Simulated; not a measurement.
# Deformation potentials of CsPbCl3 (Pm-3m) by GW, part 4 of 4

Aim: how the gap of CsPbCl3 (Pm-3m) follows strain, by a semilocal functional, a hybrid and G0W0.

A semilocal functional, HSE06 and G0W0, plane waves, PAW. Known limits of the many-body steps: not at the basis limit; no spin-orbit coupling.

So far. Step 21 (Biaxial in xy -0.5 %: HSE06): The gap stands +0.75 eV against PBE. Step 23 (Uniaxial along x +1.0 %: PBE): The gap is direct, at (0.500, 0.500, 0.500).

### 24. Uniaxial along x +1.0 %: G0W0

This step: G0W0 on PBE, plane waves, PAW; PAW set soft_1.

input.yaml

```yaml
crystal:
  lattice:
    - [5.66105, 0.0, 0.0]
    - [0.0, 5.605, 0.0]
    - [0.0, 0.0, 5.605]
  atoms:
    - { symbol: Cs, position: [0.0, 0.0, 0.0] }
    - { symbol: Pb, position: [0.5, 0.5, 0.5] }
    - { symbol: Cl, position: [0.5, 0.5, 0.0] }
    - { symbol: Cl, position: [0.0, 0.5, 0.5] }
    - { symbol: Cl, position: [0.5, 0.0, 0.5] }
kpoints:
  mp_grid: { grid: [4, 4, 4] }
hamiltonian:
  xc: pbe
  pseudopotentials: { kind: paw, paw: { folder: soft_1 } }
scf:
  occupations: { method: fixed }
gw:
  n_empty_bands: 662
  ecut_chi: 140
  qp_bands: [v2, c2]
  qp_kpoints: band_edges
  screening: { model: contour_deformation }
```

On the command line:

```bash
$ dft run input.yaml --threads 2 --pin off --max-ram 73728MiB --backend cuda --events-out ev --progress --plain --runs-dir out --devices 1 --max-vram 13GiB
```

Numbers of over 12 decimals in the logs are rounded to 6 here.

The log of the run:

```text
GPUs: using 1 of 1 available (devices: 1).
[...]
GPU FFT provider: cuFFT
GPU libraries: cuBLAS 13.8.2, cuFFT 12.4.0, cuSOLVER 12.3.4
Crystal: 5 atoms, lattice volume = 177.848 Å³
Basis set: ecut = 420 eV, 3439 PW (Γ)
Bands: 27, of which v1, the nominal top of the filled ones, is band 22 counted from 1 (21 counted from 0)
Symmetry: 16 space group operations
[...]
k-points: 18 of 64
[...]
11    24      6.2798    -8.3645    -3.3887   -12.2109  0.8009     6.7410     6.7375  root
[...]
17    21      1.8605   -20.9036     3.0457   -16.5302  0.7409     0.4820     0.5329  root
    17    22      4.0017   -20.3568     0.8473   -18.6689  0.7757     3.1491     3.1612  root
    17    23      5.9327    -7.8375    -3.3432   -11.6063  0.8048     6.3613     6.3584  root
    17    24      6.0057    -7.8887    -3.3507   -11.6701  0.8049     6.4395     6.4364  root
[key lines of the parts left out:]
SCF converged after 7 iterations
Free energy (F): -20825.835183 eV
Fermi energy:    4.001743 eV
```

Elapsed: 25 s, on 1 × NVIDIA H100 80GB HBM3 (shared by 6 runs) with 2 threads of AMD EPYC 7R13 (Zen 3), shared host; peak memory 3.2 GiB; 33 s of CPU time.

Numbers from this step:

* bands summed: 684
* RPA ε∞ on this mesh (eigenvalues): 4.213, 4.275, 4.275
* plane waves in the screening matrix: 691
* G0W0 gap on the mesh: 3.197 eV
* k of the valence top: -0.5, -0.5, -0.5
* k of the conduction bottom: -0.5, -0.5, -0.5
* starting gap on the mesh: 1.931 eV
* least direct G0W0 gap on the computed points: 3.197 eV

The gap on the mesh goes from 1.93 eV to 3.20 eV, a correction of +1.27 eV. Between the two edge states, bare exchange in place of the xc potential would open the gap by 5.46 eV, and correlation takes back 4.19 eV.

### 25. Uniaxial along x +1.0 %: HSE06

This step: DFT, HSE06, plane waves, PAW; PAW set soft_1.

input.yaml

```yaml
crystal:
  lattice:
    - [5.66105, 0.0, 0.0]
    - [0.0, 5.605, 0.0]
    - [0.0, 0.0, 5.605]
  atoms:
    - { symbol: Cs, position: [0.0, 0.0, 0.0] }
    - { symbol: Pb, position: [0.5, 0.5, 0.5] }
    - { symbol: Cl, position: [0.5, 0.5, 0.0] }
    - { symbol: Cl, position: [0.0, 0.5, 0.5] }
    - { symbol: Cl, position: [0.5, 0.0, 0.5] }
kpoints:
  mp_grid: { grid: [2, 2, 2] }
  band_path:
    path: [[0.0, 0.0, 0.0], [0.0, 0.5, 0.0], [0.5, 0.5, 0.0], [0.5, 0.5, 0.5]]
    npoints: 1
hamiltonian:
  xc: hse06
  pseudopotentials: { kind: paw, paw: { folder: soft_1 } }
scf:
  occupations: { method: fixed }
  n_extra_bands: 5
output:
  eigenvalues: true
  write_density: true
  write_potential: true
  elf: true
  volumetric_format: npy
```

The log of the run:

```text
[...]
GPUs: using 1 of 1 available (devices: 1).
[...]
GPU FFT provider: cuFFT
GPU libraries: cuBLAS 13.8.2, cuFFT 12.4.0, cuSOLVER 12.3.4
Crystal: 5 atoms, lattice volume = 177.848 Å³
Basis set: ecut = 420 eV, 3439 PW (Γ)
Bands: 27, of which v1, the nominal top of the filled ones, is band 22 counted from 1 (21 counted from 0)
Symmetry: 16 space group operations
[...]
k-points: 6 of 8
[...]
E sigma→0 (E₀):  -20835.880917 eV
Fermi energy:    3.508289 eV
[...]
--- Band table (eV; the first three rows and the last of 6) ---
  k-point 0: bands = [... 18 lower, 0.5051, 0.6285, 0.6305, 0.6305, 7.7212, 8.6784, 8.7060, 9.6354, ... 1 higher]
  k-point 1: bands = [... 18 lower, 0.3959, 0.5078, 0.5182, 1.6607, 7.3931, 9.1188, 9.6621, 9.7186, ... 1 higher]
  k-point 2: bands = [... 18 lower, 0.3135, 0.3988, 0.9529, 2.6550, 6.8577, 6.8577, 9.2642, 9.8847, ... 1 higher]
  k-point 5: bands = [... 18 lower, 0.9572, 0.9572, 0.9615, 3.5083, 6.1970, 6.2747, 6.2747, 9.5360, ... 1 higher]
[key lines of the parts left out:]
Free energy (F): -20835.880917 eV
```

Elapsed: 8.1 s, on 1 × NVIDIA H100 80GB HBM3 (shared by 6 runs) with 2 threads; peak memory 1.1 GiB; 8.9 s of CPU time.

This step gave:

| Quantity | Value |
| --- | --- |
| gap | 2.689 eV |
| valence top at | R |
| conduction bottom at | R |
| least direct gap | 2.689 eV |

The gap stands +0.76 eV against PBE.

### 26. Gaps under strain

Gaps in eV; G0W0 is the start's gap plus the shift on one mesh and one count of bands for all cells.

```tsv
strain	PBE	G0W0@PBE	HSE06	change, PBE	change, G0W0@PBE	change, HSE06
unstrained	1.94	3.19	2.69	-	-	-
hydrostatic +3.0 %	2.28	3.66	3.07	+0.345	+0.468	+0.378
hydrostatic -3.0 %	1.47	2.56	2.19	−0.465	−0.630	−0.501
uniaxial along z -1.5 %	1.83	3.05	2.57	−0.112	−0.138	−0.120
biaxial in xy -0.5 %	1.87	3.10	2.62	−0.071	−0.088	−0.077
uniaxial along x +1.0 %	1.93	3.20	2.69	−0.006	+0.006	−0.005
```

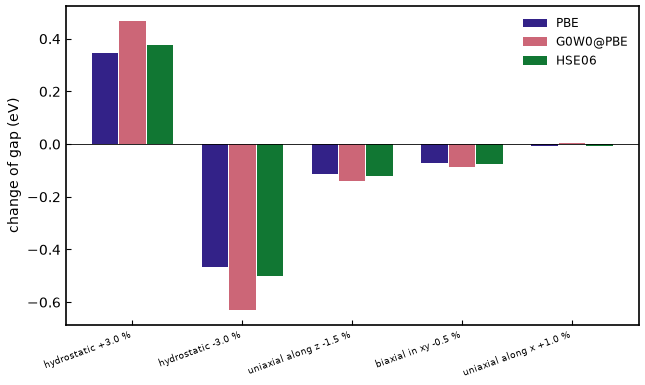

Change of the gap for each strain and level.

### 27. Summary of results

* unstrained: PBE 1.94, G0W0@PBE 3.19, HSE06 2.69 eV
* hydrostatic +3.0 %: PBE 2.28, G0W0@PBE 3.66, HSE06 3.07 eV
* hydrostatic -3.0 %: PBE 1.47, G0W0@PBE 2.56, HSE06 2.19 eV
* uniaxial along z -1.5 %: PBE 1.83, G0W0@PBE 3.05, HSE06 2.57 eV
* biaxial in xy -0.5 %: PBE 1.87, G0W0@PBE 3.10, HSE06 2.62 eV
* uniaxial along x +1.0 %: PBE 1.93, G0W0@PBE 3.20, HSE06 2.69 eV

What this shows: Hydrostatic +3.0 %: the G0W0@PBE gap changes by +0.47 eV. Hydrostatic -3.0 %: the G0W0@PBE gap changes by −0.63 eV. Uniaxial along z -1.5 %: the G0W0@PBE gap changes by −0.14 eV. Biaxial in xy -0.5 %: the G0W0@PBE gap changes by −0.09 eV. The slope for hydrostatic strain is +0.183 eV for each per cent, between hydrostatic -3.0 % and hydrostatic +3.0 %. The slope for uniaxial z strain is +0.092 eV for each per cent, between uniaxial along z -1.5 % and unstrained. The slope for biaxial xy strain is +0.177 eV for each per cent, between biaxial in xy -0.5 % and unstrained. PBE misses the unstrained G0W0@PBE gap by −1.25 eV but its changes by 0.165 eV at most. HSE06 misses the unstrained G0W0@PBE gap by −0.50 eV but its changes by 0.129 eV at most. Levels are read on the mesh, at the zone's corners and at the band edges found on the unstrained path, so a valley that moves off them is missed. The count of screening plane waves jumps between cells, which leaves noise of a few hundredths of an eV in G0W0. Where an edge is built on 6p states of lead, bismuth or thallium, scalar-relativistic gaps usually stand too wide, by a few tenths to over one eV. This is the ideal cubic cell; many perovskites, halides above all, are cubic only on average, and local tilts or off-centring can widen the gap. The many-body steps are scalar-relativistic: spin-orbit coupling is not in them.

[Paths, hosts, dates, memory and timing lines, banners, echoed tables and standing remarks are left out of the program output.]

[Logs are printed without paths, hosts, clocks, repeated set-up lines and the standing remarks that a program may print on its own settings, such as how far it seeks lower states.]

[Runs of the session that timed out or met a known fault of the program may be left out.]

[Cells called generated may have been cut or substituted from an entry of the Crystallography Open Database or the Materials Project.]

[Hosts, paths, dates, database ids (printed as entryN), source tags and the programs' standing remarks are cut or masked in the printed files.]
